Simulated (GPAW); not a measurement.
# Optical spectrum of BaS, level by level, part 2 of 2

How far do the settings move the optical read-outs of BaS?

GPAW 26.7.0; DFT, revPBE, plane-wave PAW (GPAW data sets), scalar-relativistic, RPA, optical limit.

So far. Step 7 (Scissors of 2 eV): ε∞ goes from 4.36 to 3.59 and the main peak goes from 6.86 to 8.86 eV, at about the same cost with the bands' step included (this step alone took 20 s, against 20 s). Step 8 (Bootstrap kernel with scissors of 2 eV): ε∞ goes from 4.36 to 4.26 and the main peak, at 6.86 eV before, now lies at 7.54 eV, at about the same cost with the bands' step included (this step alone took 20 s, against 20 s). Kernel and scissors change together here, so their effects are mixed.

### Step 9. Coarser mesh, 8×8×8

A change of the response mesh tests the sum over the zone.

This step: DFT, revPBE, plane-wave PAW (GPAW data sets), scalar-relativistic, bands at fixed density (GPAW 26.7.0).

Input file nscf.py:

```python
from ase.dft.bandgap import bandgap
from gpaw import GPAW, FermiDirac

calc = GPAW('gs.gpw').fixed_density(kpts={'size': (8, 8, 8), 'gamma': True}, nbands=46, convergence={'bands': 40},
                                    occupations=FermiDirac(0.001), txt='nscf.txt')
print('gap (eV)', bandgap(calc, output=None)[0])
print('direct gap (eV)', bandgap(calc, direct=True, output=None)[0])
print('top band over the Fermi level (eV)', min(calc.get_eigenvalues(kpt=k)[39] for k in range(len(calc.get_ibz_k_points()))) - calc.get_fermi_level())
calc.write('full.gpw', mode='all')
```

Run with:

```
$ OMP_NUM_THREADS=1 python nscf.py
```

Numbers of over 12 decimals in the logs are rounded to 6 here.

Log:

```text
Diagonalizing LCAO Hamiltonian
Converting LCAO to pw mode
convergence criteria:
- Maximum integral of absolute [eigenst]ate change: 4e-08 eV^2 / valence electron
maximum number of iterations: 150

SCF iterations
|iter     |      energy | eigst |  dens |
|iter:   1||             | +3.63 |       |
|iter:   2||             | +2.37 |       |
|iter:   3||             | +1.35 |       |
[...]
|iter:  12||             | -6.73 |       |
|iter:  13||             | -7.32 |       |
|iter:  14||             | -7.92c|       |
SCF steps: 14
  __  _  _
 | _ |_)|_||  |
 |__||  | ||/\| - 26.7.0

Versions:
  Python: 3.12.14
  ASE:    3.29.0
  Numpy:  2.5.5
  Scipy:  1.18.1
  Libxc:  7.0.0

Input parameters:
  mode=PW(ecut=400.0),
  convergence={'bands': 40},
  gpts=array([21, 21, 21]),
  kpts=MonkhorstPack(size=(8, 8, 8), gamma=True),
  maxiter=150,
  nbands=46,
  occupations=Occupations(name='fermi-dirac', width=0.001, fixmagmom=False),
  parallel={},
  xc=XC(name='revPBE')

--- standard output ---
gap (eV) 2.241734
direct gap (eV) 2.369656
top band over the Fermi level (eV) 28.427590
```

Run time: 36 s. Hardware: 1 thread of Arm Neoverse V2, shared host; peak memory 0.17 GiB.

Against step 3 (now k-mesh 8×8×8), the gap on the k-mesh stays at 2.24 eV.

### Step 10. Dielectric function on the coarser mesh, 8×8×8

The spectrum is a sum over the zone, so the mesh is the first thing to converge.

This step: DFT, revPBE, plane-wave PAW (GPAW data sets), scalar-relativistic, RPA, optical limit (GPAW 26.7.0).

Input file df.py:

```python
from gpaw.response.df import DielectricFunction

df = DielectricFunction('full.gpw', frequencies={'type': 'nonlinear', 'domega0': 0.03, 'omega2': 8},
                        ecut=50,
                        eta=0.1,
                        nbands=40,
                        txt='df.txt')
for direction in ['x']:
    df.get_dielectric_function(xc='RPA', direction=direction, filename=f'df_{direction}.csv')
```

Run with:

```
$ OMP_NUM_THREADS=1 python df.py
```

Log:

```text
Using integrator: PointIntegrator
NonLinearFrequencyDescriptor(from 0.000 to 58.017 eV, 484 points)
Nonperiodic BCs:  [False False False]
Using integrator: PointIntegrator
NonLinearFrequencyDescriptor(from 0.000 to 58.017 eV, 484 points)
Nonperiodic BCs:  [False False False]

Calculating chi0 body with:
    Ground state adapter containing:
    Number of spins: 1
    Number of kpoints: 512
    Number of irreducible kpoints: 29
    Number of completely occupied states: 8
    Number of partially occupied states: 8

    Linear response parametrization:
    q_c: [0.0, 0.0, 0.0]
[...]
Calculating chi0 optical extensions with:
    Ground state adapter containing:
    Number of spins: 1
    Number of kpoints: 512
    Number of irreducible kpoints: 29
    Number of completely occupied states: 8
    Number of partially occupied states: 8

    Linear response parametrization:
    Number of frequency points: 484
    Planewave cutoff: 50.0
    Number of bands: 40
    Number of planewaves: 59
    Broadening (eta): 0.1
Integrating chi0 head and wings.

Symmetries of q_c:
    Direct symmetries (Uq -> q): 48
    Indirect symmetries (TUq -> q): 0
In total 48 allowed symmetries.

29 groups of equivalent kpoints. 94.3359375% reduction.

Integral kind: spectral function wings
```

Run time: 6.1 s. Hardware: 1 thread; peak memory 0.29 GiB.

Numbers from this step:

```
electronic dielectric constant ε∞, mean over x, y and z (by symmetry where fewer were run) : 4.364
main peak of Im epsilon, first axis                                                        : 5.915 eV
```

The Im ε has structure finer than the step of the table below, so its rows give means over 2 eV, whole bins alone (the curve runs from 0 to 25.0 eV). Peaks (eV: height): base run 6.9: 6.65, 19.3: 1.71; dielectric function on the coarser mesh, 8×8×8 5.5: 5.63, 5.9: 7.25, 6.8: 7.13, 7.8: 6.12, 8.6: 3.22, 19.3: 1.78.

The runs together. The Im ε by photon energy; means over each step:

| photon energy (eV) | base run | dielectric function on the coarser mesh, 8×8×8 |
| --- | --- | --- |
| 2 | 0.384 | 0.385 |
| 4 | 2.25 | 2.30 |
| 6 | 5.38 | 5.34 |
| 8 | 3.64 | 3.65 |
| 10 | 1.29 | 1.25 |
| 12 | 0.734 | 0.737 |
| 14 | 0.880 | 0.880 |
| 16 | 1.23 | 1.23 |
| 18 | 1.12 | 1.13 |
| 20 | 1.11 | 1.11 |
| 22 | 0.744 | 0.739 |

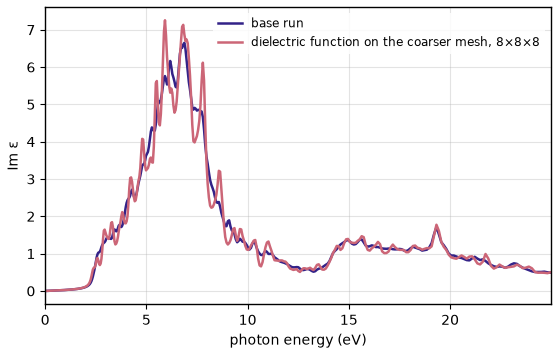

Im ε against photon energy.

ε∞ stays at 4.36 and the main peak, at 6.86 eV before, now lies at 5.91 eV (another peak of like height takes the lead), in 23 % of the base run's time with the bands' step included (this step alone took 6.1 s, against 20 s).

### Step 11. The ladder

Times include the step that made the bands; memory is that of the last step alone.

Times are for 1 thread of Arm Neoverse V2, shared host. Results by setting:

| no. | run | electronic dielectric constant ε∞, mean over x, y and z (by symmetry where fewer were run) | main peak of Im epsilon, first axis (eV) | time | memory (GiB) |
| --- | --- | --- | --- | --- | --- |
| 1 | dielectric function, RPA | 4.361 | 6.859 | 3.1 min | 0.31 |
| 2 | local-field cutoff, 15 eV | 4.439 | 6.830 | 3.1 min | 0.24 |
| 3 | ALDA kernel | 4.606 | 6.702 | 3.2 min | 0.73 |
| 4 | scissors of 2 eV | 3.593 | 8.859 | 3.1 min | 0.31 |
| 5 | bootstrap kernel with scissors of 2 eV | 4.257 | 7.543 | 3.1 min | 0.31 |
| 6 | dielectric function on the coarser mesh, 8×8×8 | 4.364 | 5.915 | 42 s | 0.29 |

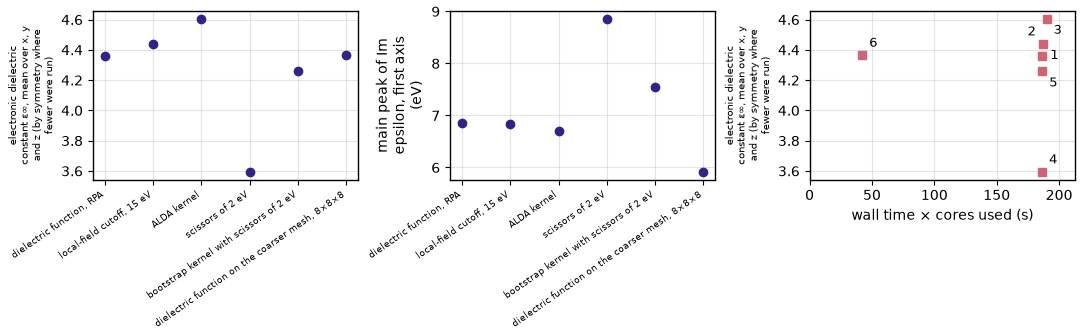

The series as plots; the last panel sets the first result against cost, with the runs numbered as in the table.

### Step 12. Outcome

* electronic dielectric constant ε∞, mean over x, y and z (by symmetry where fewer were run) (RPA): 4.36
* main peak of Im epsilon, first axis: 6.86 eV

**Reading.** ε∞ moves most in “scissors of 2 eV” (-18 %), “ALDA kernel” (+6 %) and “bootstrap kernel with scissors of 2 eV” (-2 %). It changes by under 1 % in “dielectric function on the coarser mesh, 8×8×8”. On the mesh the gap is 2.24 eV and the least direct gap 2.37 eV, so on this mesh the band edges lie at different points. Across the runs of step 11 the electronic dielectric constant ε∞, mean over x, y and z (by symmetry where fewer were run) runs from 3.59 (scissors of 2 eV) to 4.61 (ALDA kernel), while the wall time spans a factor of 4.5. In the base spectrum excitons and phonon-assisted transitions are missing; revPBE gaps are as a rule too small, which pulls the onset down and ε∞ up. Long-range and bootstrap kernels model the attraction of electron and hole only roughly. Spin-orbit coupling is left out although heavy atoms are present. The sum runs over mesh points, so small or evenly spaced maxima can still be ripples of the mesh.

[Machine, clock and banner lines and Python warnings are left out of the logs.]

[Logs are printed without paths, hosts, clocks, repeated set-up lines and the standing remarks that a program may print on its own settings, such as how far it seeks lower states.]

[Hosts, paths, dates, database ids (printed as entryN), source tags and the programs' standing remarks are cut or masked in the printed files.]
